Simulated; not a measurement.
# How many bands does the GW gap of CsPbBr3 (Pm-3m) need?, part 2 of 2

Wanted: a G0W0 gap for CsPbBr3 (Pm-3m) that is converged in bands and cutoff, or an estimate of the limit.

G0W0 on PBE, plane waves, PAW. Known limits of the many-body steps: not at the basis limit; no spin-orbit coupling.

So far. Step 2 (459 empty bands, screening to 100 eV): The gap on the mesh goes from 1.53 eV to 2.43 eV, a correction of +0.90 eV. Between the two edge states, bare exchange in place of the xc potential would open the gap by 5.00 eV, and correlation takes back 4.10 eV. Step 3 (929 empty bands, screening to 160 eV): Against the run with 4×4×4 mesh, 459 empty bands, screening to 100 eV, hard PAW files, the gap moves by +0.13 eV.

### 4. 1602 empty bands, screening to 230 eV

Contents of input.yaml:

```yaml
crystal:
  lattice:
    - [5.87, 0.0, 0.0]
    - [0.0, 5.87, 0.0]
    - [0.0, 0.0, 5.87]
  atoms:
    - { symbol: Cs, position: [0.0, 0.0, 0.0] }
    - { symbol: Pb, position: [0.5, 0.5, 0.5] }
    - { symbol: Br, position: [0.0, 0.5, 0.5] }
    - { symbol: Br, position: [0.5, 0.0, 0.5] }
    - { symbol: Br, position: [0.5, 0.5, 0.0] }
kpoints:
  mp_grid: { grid: [4, 4, 4] }
hamiltonian:
  xc: pbe
  pseudopotentials: { kind: paw, source: dft }
scf:
  occupations: { method: fixed }
gw:
  n_empty_bands: 1602
  ecut_chi: 230.0
  qp_bands: [v2, c2]
  qp_kpoints: band_edges
  screening: { model: contour_deformation }
```

Started as:

```
dft run input.yaml --threads 4 --pin off --max-ram 138240MiB --backend cuda --events-out ev --progress --plain --runs-dir out --devices 1 --max-vram 26GiB
```

Numbers of over 12 decimals in the logs are rounded to 6 here.

What it wrote:

```text
GPUs: using 1 of 1 available (devices: 1).
[...]
GPU FFT provider: cuFFT
GPU libraries: cuBLAS 13.8.2, cuFFT 12.4.0, cuSOLVER 12.3.4
Crystal: 5 atoms, lattice volume = 202.262 Å³
Basis set: ecut = 680 eV, 8217 PW (Γ)
Bands: 50, of which v1, the nominal top of the filled ones, is band 41 counted from 1 (40 counted from 0)
Symmetry: 48 space group operations
[...]
k-points: 10 of 64
[...]
8    42      7.0360    -8.6178    -3.4301   -12.2355  0.7872     7.2243     7.2236  root
     8    43      7.0360    -8.6178    -3.4301   -12.2355  0.7872     7.2243     7.2236  root
     9    40      3.5269   -19.5745     2.4254   -15.7757  0.7424     2.0715     2.1536  root
     9    41      5.2227   -19.1689     0.4941   -17.7422  0.7725     4.2693     4.2901  root
     9    42      6.7536    -8.1298    -3.3901   -11.7004  0.7911     6.9347     6.9341  root
     9    43      6.7536    -8.1298    -3.3901   -11.7004  0.7911     6.9347     6.9341  root
[key lines of the parts left out:]
SCF converged after 8 iterations
Free energy (F): -39406.473122 eV
Fermi energy:    5.222741 eV
```

The job ended after 74 s (1 × NVIDIA H100 80GB HBM3 (shared by 3 runs) with 4 threads of AMD EPYC 7R13 (Zen 3), shared host; peak memory 8.2 GiB).

Numbers from this step:

```yaml
bands_summed: 1643
rpa_eps_infinity_on_this_mesh_eigenvalues: 5.697, 5.697, 5.697
plane_waves_in_the_screening_matrix: 1575
g0w0_gap_on_the_mesh: 2.644 eV
k_of_the_valence_top: -0.5, -0.5, -0.5
k_of_the_conduction_bottom: -0.5, -0.5, -0.5
starting_gap_on_the_mesh: 1.531 eV
least_direct_g0w0_gap_on_the_computed_points: 2.644 eV
```

Against the run with 4×4×4 mesh, 929 empty bands, screening to 160 eV, hard PAW files, the gap moves by +0.08 eV.

### 5. 2629 empty bands, screening to 320 eV

input.yaml, as its differences from that of step 4:

```diff
@@ -19,4 +19,4 @@
 gw:
-  n_empty_bands: 1602
-  ecut_chi: 230.0
+  n_empty_bands: 2629
+  ecut_chi: 320.0
   qp_bands: [v2, c2]
```

What it wrote:

```text
GPUs: using 1 of 1 available (devices: 1).
[...]
GPU FFT provider: cuFFT
GPU libraries: cuBLAS 13.8.2, cuFFT 12.4.0, cuSOLVER 12.3.4
Crystal: 5 atoms, lattice volume = 202.262 Å³
Basis set: ecut = 680 eV, 8217 PW (Γ)
Bands: 50, of which v1, the nominal top of the filled ones, is band 41 counted from 1 (40 counted from 0)
Symmetry: 48 space group operations
[...]
k-points: 10 of 64
[...]
8    42      7.0360    -8.6178    -3.4715   -12.2355  0.7871     7.1827     7.1823  root
     8    43      7.0360    -8.6178    -3.4715   -12.2355  0.7871     7.1827     7.1823  root
     9    40      3.5269   -19.5745     2.3735   -15.7757  0.7424     1.9951     2.1017  root ?
     9    41      5.2227   -19.1689     0.4126   -17.7422  0.7724     4.1821     4.2087  root
     9    42      6.7536    -8.1298    -3.4288   -11.7004  0.7911     6.8958     6.8954  root
     9    43      6.7536    -8.1298    -3.4288   -11.7004  0.7911     6.8958     6.8954  root
[key lines of the parts left out:]
SCF converged after 8 iterations
Free energy (F): -39406.473122 eV
Fermi energy:    5.222741 eV
```

Elapsed: 19 min, on 1 × NVIDIA H100 80GB HBM3 (shared by 3 runs) with 4 threads; peak memory 18 GiB; 53 min of CPU time.

This step gave:

| Quantity | Value |
| --- | --- |
| bands summed | 2670 |
| RPA ε∞ on this mesh (eigenvalues) | 5.696, 5.696, 5.696 |
| plane waves in the screening matrix | 2601 |
| G0W0 gap on the mesh | 2.687 eV |
| k of the valence top | -0.5, -0.5, -0.5 |
| k of the conduction bottom | -0.5, -0.5, -0.5 |
| starting gap on the mesh | 1.531 eV |
| least direct G0W0 gap on the computed points | 2.687 eV |

Against the run with 4×4×4 mesh, 1602 empty bands, screening to 230 eV, hard PAW files, the gap moves by +0.04 eV.

### 6. Side by side

Times are wall times on 1 × NVIDIA H100 80GB HBM3 (shared by 3 runs) with 4 threads of AMD EPYC 7R13 (Zen 3), shared host, good to a factor of about two.

```csv
mesh,files,frequency,bands summed,cutoff (eV),start (eV),G0W0 (eV),time,host memory (GiB)
4×4×4,hard PAW,contour deformation,500,100,1.531,2.431,19 s,2.4
4×4×4,hard PAW,contour deformation,970,160,1.531,2.563,34 s,4.2
4×4×4,hard PAW,contour deformation,1643,230,1.531,2.644,74 s,8.2
4×4×4,hard PAW,contour deformation,2670,320,1.531,2.687,19 min,18
```

How the two edges are built up, in eV (the quasiparticle level is the starting level plus Σx plus Σc less Vxc):

```csv
run,edge,start,Σx,Σc,Vxc,Z,QP
500 bands,valence top,5.22,-19.17,0.87,-17.74,0.77,4.67
500 bands,conduction bottom,6.75,-8.13,-3.23,-11.70,0.79,7.10
970 bands,valence top,5.22,-19.17,0.63,-17.74,0.77,4.42
970 bands,conduction bottom,6.75,-8.13,-3.34,-11.70,0.79,6.99
1643 bands,valence top,5.22,-19.17,0.49,-17.74,0.77,4.29
1643 bands,conduction bottom,6.75,-8.13,-3.39,-11.70,0.79,6.93
2670 bands,valence top,5.22,-19.17,0.41,-17.74,0.77,4.21
2670 bands,conduction bottom,6.75,-8.13,-3.43,-11.70,0.79,6.90
```

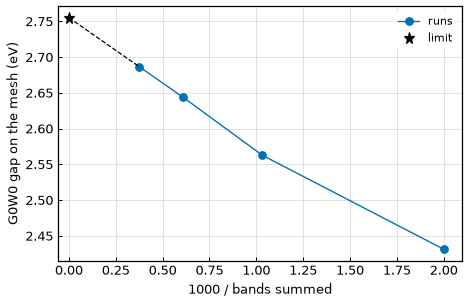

The gap against one over the number of bands; the dashed line carries the two highest rungs to the limit.

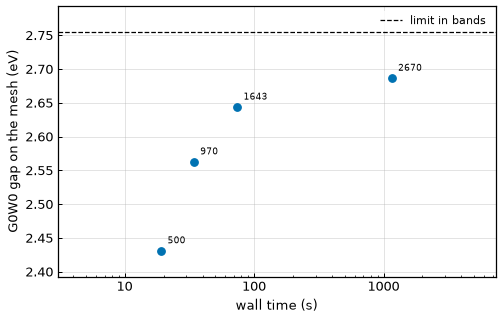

Result against wall time.

### 7. Outcome

| Quantity | Value |
| --- | --- |
| 500 bands, 100 eV | 2.431 eV |
| 970 bands, 160 eV | 2.563 eV |
| 1643 bands, 230 eV | 2.644 eV |
| 2670 bands, 320 eV | 2.687 eV |
| estimated limit in bands and cutoff | 2.76 eV |
| mesh and start | 4×4×4, PBE |

A line in one over the bands through the two highest rungs gives 2.76 eV, +0.07 eV from the top rung; the pair below gives 2.76 eV, in fair agreement. The rungs stand 0.32 eV (500 bands), 0.19 eV (970 bands), 0.11 eV (1643 bands) and 0.07 eV (2670 bands) from it. From 500 to 2670 bands the gap moves by +0.26 eV while the time grows 60-fold. Σc changes by −0.46 eV at the valence top and −0.20 eV at the conduction bottom, so the valence edge carries most of the change. The cheapest rung within 0.1 eV of this estimate is that with 2670 bands (19 min). Gaps are over the mesh's points; an edge off the mesh would be missed. Where an edge is built on 6p states of lead, bismuth or thallium, scalar-relativistic gaps usually stand too wide, by a few tenths to over one eV. This is the ideal cubic cell; many perovskites, halides above all, are cubic only on average, and local tilts or off-centring can widen the gap. The many-body steps are scalar-relativistic: spin-orbit coupling is not in them.

[Paths, hosts, dates, memory and timing lines, banners, echoed tables and standing remarks are left out of the program output.]

[Logs are printed without paths, hosts, clocks, repeated set-up lines and the standing remarks that a program may print on its own settings, such as how far it seeks lower states.]

[Runs of the session that timed out or met a known fault of the program may be left out.]

[Cells called generated may have been cut or substituted from an entry of the Crystallography Open Database or the Materials Project.]

[Hosts, paths, dates, database ids (printed as entryN), source tags and the programs' standing remarks are cut or masked in the printed files.]
